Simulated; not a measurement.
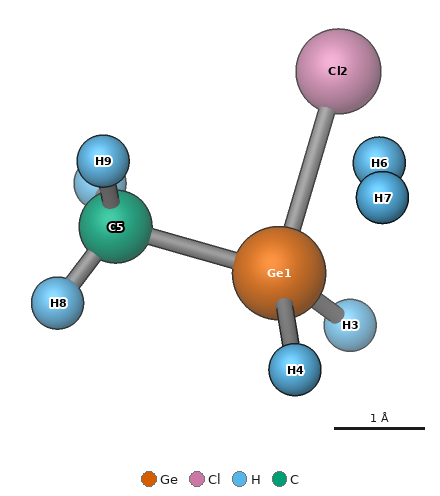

**Figure 1.** The structure as given in the input (ball-and-stick view, seen at a tilt; atoms are numbered from 1 in the order of the input). Sticks mark near contacts.

## CH$_{7}$ClGe: geometry relaxation (part 1 of 2)

System: CH$_{7}$ClGe.
Method: RKS PBE0-D4/def2-TZVP.

The geometry is a transition state displaced along its imaginary mode. The reaction was set up to form Ge1–H7 and Cl2–H6 and to break Ge1–Cl2 and H6–H7 (atoms counted from 1 in the order of the input); sticks are drawn by distance alone. Figures and captions count atoms from 1; the log counts them from 0 in places.

Output:
```
Functional definition: PBE0
  name "PBE0"
  cite "Adamo & Barone, J. Chem. Phys. 110, 6158 (1999) doi:10.1063/1.478522"
  cite "Perdew, Burke & Ernzerhof, Phys. Rev. Lett. 77, 3865 (1996) doi:10.1103/PhysRevLett.77.3865"
  parent pbe
  parameter a = 0.25
  parameter kappa = 0.804
  parameter beta = 0.06672455060314922
  exchange = (1 - a)*pbe_x(kappa = kappa, mu = beta*pi^2/3) + a*exact_x
  correlation = pbe_c(beta = beta)
1157 factors; their error is unknown
mean field evaluation 1: about -70172.1859 eV, gradient 5.2e1 eV
mean field evaluation 2: about -70169.5961 eV, gradient 6.0e1 eV
mean field evaluation 4: about -70177.6591 eV, gradient 1.7e0 eV
mean field evaluation 8: about -70177.6643 eV, gradient 2.4e-2 eV
mean field evaluation 16: about -70177.9635 eV, gradient 9.1e-5 eV
mean field -70177.96351928 eV, -2578.9925910013 hartree, gradient 9.7e-6 eV, S^2 0.000000; 0 other end points of the search recorded, 0 dependent functions left out
the calculation of the forces begins
reference -70177.96354931 eV, -2578.9925921051 hartree; 31, 31 occupied and 127, 127 virtual orbitals, 1157 factors
relax step   1: F+E_penalty+E_count = -70178.12424665 eV  Δ(F+E_penalty+E_count) = +0.000e0 eV  max|allowed force component| = 1.085e1 eV/Å  Δτ_max = 0.0000 Å  (28 SCF iters, accepted)
these checks for a lower state are left out or cut short: starts, cluster_reference, orbital_swaps, neighbouring_geometries, increment
1157 factors; their error is unknown
mean field -70179.26535649 eV, -2579.0404326366 hartree, gradient 1.0e-5 eV, S^2 0.000000; 0 other end points of the search recorded, 0 dependent functions left out
[... from here on the field's lines of each further geometry are left out, up to the last ...]
relax step   2: F+E_penalty+E_count = -70179.42634353 eV  Δ(F+E_penalty+E_count) = -1.302e0 eV  max|allowed force component| = 1.748e0 eV/Å  Δτ_max = 0.1940 Å  (29 SCF iters, accepted)
relax step   3: F+E_penalty+E_count = -70179.89372634 eV  Δ(F+E_penalty+E_count) = -4.674e-1 eV  max|allowed force component| = 8.670e-1 eV/Å  Δτ_max = 0.1951 Å  (29 SCF iters, accepted)
relax step   4: F+E_penalty+E_count = -70180.35767799 eV  Δ(F+E_penalty+E_count) = -4.640e-1 eV  max|allowed force component| = 7.723e-1 eV/Å  Δτ_max = 0.1955 Å  (27 SCF iters, accepted)
relax step   5: F+E_penalty+E_count = -70180.64478377 eV  Δ(F+E_penalty+E_count) = -2.871e-1 eV  max|allowed force component| = 2.604e-1 eV/Å  Δτ_max = 0.1949 Å  (28 SCF iters, accepted)
relax step   6: F+E_penalty+E_count = -70180.79558577 eV  Δ(F+E_penalty+E_count) = -1.508e-1 eV  max|allowed force component| = 2.605e-1 eV/Å  Δτ_max = 0.1994 Å  (28 SCF iters, accepted)
relax step   7: F+E_penalty+E_count = -70180.85543996 eV  Δ(F+E_penalty+E_count) = -5.985e-2 eV  max|allowed force component| = 1.035e-1 eV/Å  Δτ_max = 0.1999 Å  (27 SCF iters, accepted)
relax step   8: F+E_penalty+E_count = -70180.87765211 eV  Δ(F+E_penalty+E_count) = -2.221e-2 eV  max|allowed force component| = 1.093e-1 eV/Å  Δτ_max = 0.1998 Å  (27 SCF iters, accepted)
relax step   9: F+E_penalty+E_count = -70180.87479949 eV  Δ(F+E_penalty+E_count) = +2.853e-3 eV  max|allowed force component| = 3.661e-1 eV/Å  Δτ_max = 0.1899 Å  (28 SCF iters, rejected (line search))
relax step  10: F+E_penalty+E_count = -70180.88549446 eV  Δ(F+E_penalty+E_count) = -7.842e-3 eV  max|allowed force component| = 5.618e-2 eV/Å  Δτ_max = 0.0949 Å  (27 SCF iters, accepted)
relax step  11: F+E_penalty+E_count = -70180.88898859 eV  Δ(F+E_penalty+E_count) = -3.494e-3 eV  max|allowed force component| = 2.800e-2 eV/Å  Δτ_max = 0.0999 Å  (27 SCF iters, accepted)
relax step  12: F+E_penalty+E_count = -70180.89037189 eV  Δ(F+E_penalty+E_count) = -1.383e-3 eV  max|allowed force component| = 8.518e-2 eV/Å  Δτ_max = 0.1013 Å  (28 SCF iters, accepted)
relax step  13: F+E_penalty+E_count = -70180.89072505 eV  Δ(F+E_penalty+E_count) = -3.532e-4 eV  max|allowed force component| = 1.452e-2 eV/Å  Δτ_max = 0.0460 Å  (28 SCF iters, accepted)
relax step  14: F+E_penalty+E_count = -70180.89083045 eV  Δ(F+E_penalty+E_count) = -1.054e-4 eV  max|allowed force component| = 7.344e-3 eV/Å  Δτ_max = 0.0120 Å  (29 SCF iters, accepted)
relax step  15: F+E_penalty+E_count = -70180.89091184 eV  Δ(F+E_penalty+E_count) = -8.139e-5 eV  max|allowed force component| = 8.866e-3 eV/Å  Δτ_max = 0.0170 Å  (28 SCF iters, accepted)
relax step  16: F+E_penalty+E_count = -70180.89103204 eV  Δ(F+E_penalty+E_count) = -1.202e-4 eV  max|allowed force component| = 4.561e-2 eV/Å  Δτ_max = 0.0356 Å  (28 SCF iters, accepted)
relax step  17: F+E_penalty+E_count = -70180.89112191 eV  Δ(F+E_penalty+E_count) = -8.988e-5 eV  max|allowed force component| = 4.697e-2 eV/Å  Δτ_max = 0.0174 Å  (28 SCF iters, accepted)
relax step  18: F+E_penalty+E_count = -70180.89141521 eV  Δ(F+E_penalty+E_count) = -2.933e-4 eV  max|allowed force component| = 5.595e-2 eV/Å  Δτ_max = 0.1142 Å  (28 SCF iters, accepted)
relax step  19: F+E_penalty+E_count = -70180.89164743 eV  Δ(F+E_penalty+E_count) = -2.322e-4 eV  max|allowed force component| = 5.111e-2 eV/Å  Δτ_max = 0.0241 Å  (29 SCF iters, accepted)
relax step  20: F+E_penalty+E_count = -70180.89239735 eV  Δ(F+E_penalty+E_count) = -7.499e-4 eV  max|allowed force component| = 9.125e-2 eV/Å  Δτ_max = 0.1172 Å  (28 SCF iters, accepted)
relax step  21: F+E_penalty+E_count = -70180.89228187 eV  Δ(F+E_penalty+E_count) = +1.155e-4 eV  max|allowed force component| = 2.619e-1 eV/Å  Δτ_max = 0.1956 Å  (27 SCF iters, rejected (line search))
relax step  22: F+E_penalty+E_count = -70180.89335314 eV  Δ(F+E_penalty+E_count) = -9.558e-4 eV  max|allowed force component| = 6.162e-2 eV/Å  Δτ_max = 0.0959 Å  (28 SCF iters, accepted)
relax step  23: F+E_penalty+E_count = -70180.89410134 eV  Δ(F+E_penalty+E_count) = -7.482e-4 eV  max|allowed force component| = 3.963e-2 eV/Å  Δτ_max = 0.0981 Å  (28 SCF iters, accepted)
relax step  24: F+E_penalty+E_count = -70180.89541879 eV  Δ(F+E_penalty+E_count) = -1.317e-3 eV  max|allowed force component| = 7.541e-2 eV/Å  Δτ_max = 0.1463 Å  (28 SCF iters, accepted)
relax step  25: F+E_penalty+E_count = -70180.89517686 eV  Δ(F+E_penalty+E_count) = +2.419e-4 eV  max|allowed force component| = 2.010e-1 eV/Å  Δτ_max = 0.1950 Å  (28 SCF iters, rejected (line search))
relax step  26: F+E_penalty+E_count = -70180.89614701 eV  Δ(F+E_penalty+E_count) = -7.282e-4 eV  max|allowed force component| = 8.166e-2 eV/Å  Δτ_max = 0.0948 Å  (28 SCF iters, accepted)
relax step  27: F+E_penalty+E_count = -70180.89655436 eV  Δ(F+E_penalty+E_count) = -4.074e-4 eV  max|allowed force component| = 8.647e-2 eV/Å  Δτ_max = 0.0970 Å  (28 SCF iters, accepted)
relax step  28: F+E_penalty+E_count = -70180.89665439 eV  Δ(F+E_penalty+E_count) = -1.000e-4 eV  max|allowed force component| = 6.166e-2 eV/Å  Δτ_max = 0.0383 Å  (29 SCF iters, accepted)
relax step  29: F+E_penalty+E_count = -70180.89684930 eV  Δ(F+E_penalty+E_count) = -1.949e-4 eV  max|allowed force component| = 3.568e-2 eV/Å  Δτ_max = 0.0156 Å  (30 SCF iters, accepted)
relax step  30: F+E_penalty+E_count = -70180.89689524 eV  Δ(F+E_penalty+E_count) = -4.593e-5 eV  max|allowed force component| = 1.442e-2 eV/Å  Δτ_max = 0.0032 Å  (21 SCF iters, accepted)
relax step  31: F+E_penalty+E_count = -70180.89690691 eV  Δ(F+E_penalty+E_count) = -1.167e-5 eV  max|allowed force component| = 1.163e-3 eV/Å  Δτ_max = 0.0033 Å  (21 SCF iters, accepted)
the calculation of the forces begins
reference -70180.74850668 eV, -2579.0949374006 hartree; 31, 31 occupied and 127, 127 virtual orbitals, 1157 factors
relax step  32: F+E_penalty+E_count = -70180.89690983 eV  Δ(F+E_penalty+E_count) = -2.918e-6 eV  max|allowed force component| = 1.450e-3 eV/Å  Δτ_max = 0.0072 Å  (21 SCF iters, accepted)
```

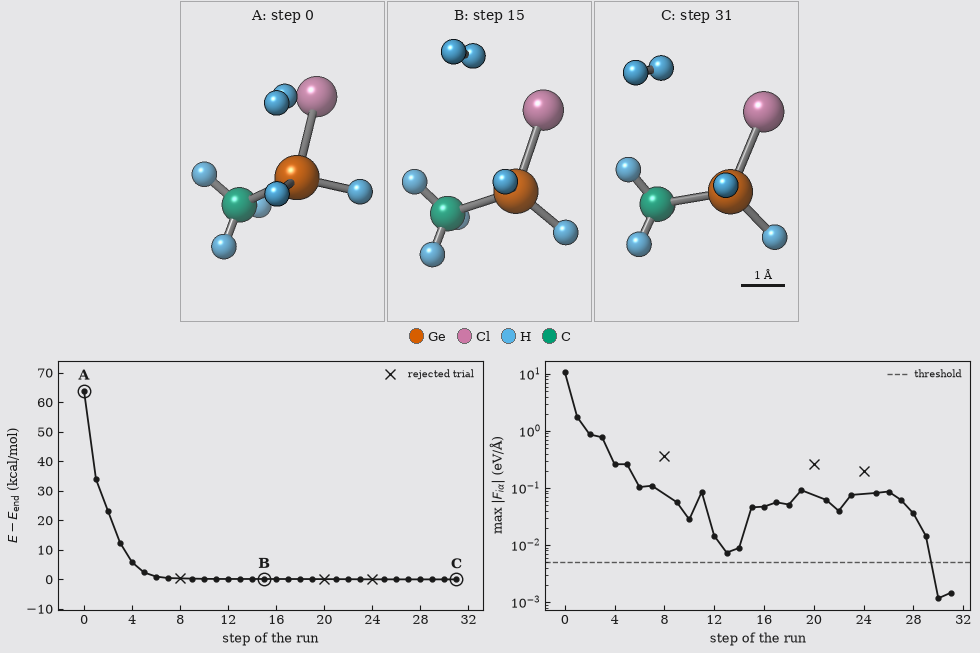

**Figure 2.** Frames of the relaxation (ball-and-stick view, seen at a tilt) above the curves, on which the letters mark them (the first geometry is step 0 here and step 1 in the log).

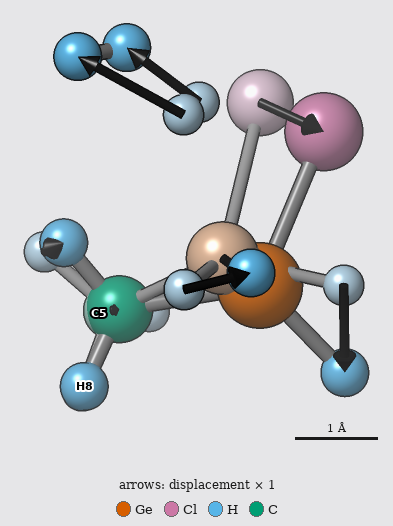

**Figure 3.** Start (faint) and end (solid) with the displacements as black arrows, at true length (ball-and-stick view, seen at a tilt). The two geometries are laid on each other by the best rigid fit. The atom that moves furthest after the best rigid fit is H7 (1.48 Å). By element the largest moves are H 1.48 Å, Cl 0.99 Å, Ge 0.63 Å, C 0.11 Å. Among the contacts that change: Ge1–Cl2 2.472 → 2.167 Å, H6–H7 0.573 → 0.747 Å, Ge1–H4 1.602 → 1.536 Å, Ge1–C5 1.910 → 1.939 Å. Among the angles that change: Cl2–Ge1–H4 143.6° → 106.1°, Cl2–Ge1–C5 90.7° → 107.5°, Cl2–Ge1–H3 89.3° → 105.9°. After 31 geometry steps the energy has fallen by 63.9 kcal/mol. Largest force component: 11 eV/Å at the start, 0.0014 eV/Å at the end. The line search rejected the trial steps at points 8, 20, 24 (counted from 0) and went back. (Atoms are counted from 1 in the order of the input.)

```
1157 factors; their error is unknown
mean field -70180.74847321 eV, -2579.0949361705 hartree, gradient 2.0e-5 eV, S^2 0.000000; 1 other end points of the search recorded, 0 dependent functions left out
the calculation of the forces begins
reference -70180.74850668 eV, -2579.0949374006 hartree; 31, 31 occupied and 127, 127 virtual orbitals, 1157 factors
Total energy: -70180.89694330 eV, -2579.1003923459 hartree
Atom 0 at    -0.482621    -0.807725    -0.641104 Å, force    -0.000469    -0.000051    -0.000770 eV/Å
Atom 1 at     1.562857    -1.152537    -1.266807 Å, force     0.000226    -0.000176     0.000508 eV/Å
Atom 2 at    -1.366174    -1.300402    -1.796989 Å, force    -0.000084     0.000037     0.000007 eV/Å
Atom 3 at    -0.694502    -1.664404     0.615479 Å, force     0.000167    -0.000143     0.000002 eV/Å
Atom 4 at    -0.675221     1.092072    -0.302591 Å, force    -0.000555    -0.000350    -0.000572 eV/Å
Atom 5 at     2.017898    -0.375534     1.717440 Å, force     0.000120    -0.000029     0.000031 eV/Å
Atom 6 at     1.773847    -0.155644     2.388522 Å, force     0.000231     0.000123    -0.000015 eV/Å
Atom 7 at    -1.697624     1.312818     0.010050 Å, force    -0.000826     0.000134     0.000207 eV/Å
Atom 8 at     0.012583     1.397862     0.485513 Å, force     0.001109     0.000228     0.001450 eV/Å
Atom 9 at    -0.451143     1.653596    -1.209514 Å, force     0.000081     0.000227    -0.000848 eV/Å
Dipole moment:    -0.430696     0.233225     0.145724 e Å
```

Trajectory as extended XYZ (Å, eV, eV/Å), 21 of the 32 frames kept, from step=1 to step=32:
```
10
Properties=species:S:1:pos:R:3:forces:R:3 step=1 energy=-70178.12425
Ge   -0.2391   -0.6603   -0.0278    0.0479  -0.1115  -0.4572
Cl    1.9569   -0.3049   -1.1064   -0.8822  -0.1320   0.1086
H    -0.4625   -1.8669   -0.9202   -0.2499  -0.0661  -0.3268
H    -0.9479   -1.0792    1.3464    0.7290   0.1468  -0.3859
C    -0.7185    1.1594   -0.3519   -0.1617   0.1908  -0.1977
H     1.5068   -0.7998    0.9093    6.0931   2.4611  -9.4281
H     1.2393   -0.9250    1.3998   -5.4077  -2.7422  10.8527
H    -1.7649    1.3418   -0.1015    0.0133   0.0540  -0.0593
H    -0.0725    1.8004    0.2531   -0.0591  -0.0746  -0.0306
H    -0.4976    1.3346   -1.4008   -0.1226   0.2736  -0.0757
10
Properties=species:S:1:pos:R:3:forces:R:3 step=3 energy=-70179.89373
Ge   -0.2578   -0.6587   -0.1659    0.1273   0.0279  -0.5312
Cl    1.8003   -0.3713   -1.0824   -0.3798  -0.2403   0.2921
H    -0.6008   -1.8506   -1.0576   -0.4097   0.1084  -0.2486
H    -0.7495   -1.0652    1.2579    0.5078  -0.0102  -0.1584
C    -0.7651    1.1818   -0.4112   -0.2099   0.0486  -0.1365
H     1.7536   -0.8299    1.1103    0.0431  -0.1686   0.8670
H     1.2866   -0.9877    1.6935    0.5964   0.0429   0.0699
H    -1.7996    1.3669   -0.1249   -0.0549   0.0762  -0.0892
H    -0.1020    1.7721    0.2282   -0.0630  -0.0747  -0.0366
H    -0.5657    1.4426   -1.4477   -0.1572   0.1898  -0.0285
10
Properties=species:S:1:pos:R:3:forces:R:3 step=4 energy=-70180.35768
Ge   -0.2793   -0.6525   -0.2709   -0.2173  -0.1089   0.1187
Cl    1.7608   -0.4373   -1.0359    0.0298  -0.2014   0.0920
H    -0.7492   -1.8123   -1.1550   -0.3154   0.1934  -0.1832
H    -0.5744   -1.0758    1.2082    0.3593   0.0289  -0.4545
C    -0.8076    1.1959   -0.4506   -0.0342   0.0330  -0.0647
H     1.8580   -0.8530    1.2739   -0.0689  -0.1509   0.7723
H     1.3755   -1.0074    1.8437    0.6002   0.0826  -0.0846
H    -1.8350    1.3849   -0.1467   -0.0832   0.0302  -0.0857
H    -0.1309    1.7511    0.2091   -0.1124  -0.0631  -0.0843
H    -0.6181    1.5064   -1.4757   -0.1580   0.1561  -0.0260
10
Properties=species:S:1:pos:R:3:forces:R:3 step=6 energy=-70180.79559
Ge   -0.3219   -0.6415   -0.3956   -0.2417  -0.0536   0.0795
Cl    1.7501   -0.6091   -1.0030    0.1098  -0.0701  -0.1436
H    -1.0285   -1.6382   -1.3357    0.0250   0.1350   0.0227
H    -0.3662   -1.1466    1.0608   -0.0322  -0.0083  -0.1724
C    -0.8747    1.2152   -0.5098    0.2605   0.0620   0.0345
H     2.0666   -0.8870    1.5855    0.1574   0.0150  -0.0015
H     1.6068   -1.0239    2.1522    0.0015  -0.0277   0.2436
H    -1.8992    1.3798   -0.1819   -0.0811  -0.0567  -0.0192
H    -0.1968    1.7632    0.1529   -0.1242   0.0254  -0.0770
H    -0.7362    1.5882   -1.5256   -0.0751  -0.0211   0.0334
10
Properties=species:S:1:pos:R:3:forces:R:3 step=7 energy=-70180.85544
Ge   -0.3450   -0.6412   -0.4325   -0.1035   0.0000   0.0672
Cl    1.7324   -0.6805   -1.0334    0.0510  -0.0549  -0.0824
H    -1.0945   -1.5627   -1.4109    0.0242   0.0692   0.0094
H    -0.4116   -1.2019    0.9993    0.0039  -0.0009  -0.0917
C    -0.8741    1.2241   -0.5124    0.0532  -0.0032   0.0222
H     2.1423   -0.9038    1.6697   -0.0108  -0.0074   0.1023
H     1.7382   -0.9773    2.2954    0.0791   0.0056   0.0239
H    -1.9113    1.3493   -0.1973    0.0028   0.0015  -0.0123
H    -0.2233    1.7978    0.1516   -0.0672  -0.0243  -0.0349
H    -0.7533    1.5961   -1.5296   -0.0325   0.0145  -0.0039
10
Properties=species:S:1:pos:R:3:forces:R:3 step=9 energy=-70180.87480 accepted=F
Ge   -0.4015   -0.6356   -0.5146    0.0183  -0.0664  -0.0893
Cl    1.6684   -0.8407   -1.1145    0.0556   0.1049  -0.0440
H    -1.1859   -1.4539   -1.5409   -0.1027  -0.0687  -0.0644
H    -0.4516   -1.2889    0.8667   -0.0925   0.0228   0.1179
C    -0.9034    1.2378   -0.5318    0.1888  -0.2272  -0.1338
H     2.2551   -0.8958    1.8663    0.0648   0.0043  -0.1995
H     2.0096   -0.9136    2.5654   -0.0590  -0.0016   0.2112
H    -1.9341    1.3554   -0.2286   -0.3661  -0.0281   0.1008
H    -0.2768    1.7798    0.1583    0.2507   0.2454   0.2528
H    -0.7800    1.6555   -1.5262    0.0422   0.0146  -0.1518
```

The PBE0-D4/def2-TZVP run behind this (10 atoms in its input) took 81 s (wall time) on 4 threads of Arm Neoverse V1. The command was `dft run in.yaml --threads 4 --pin off --events-out ev --progress --plain --max-ram 9574MiB`. The host was shared, and the program was a development build.
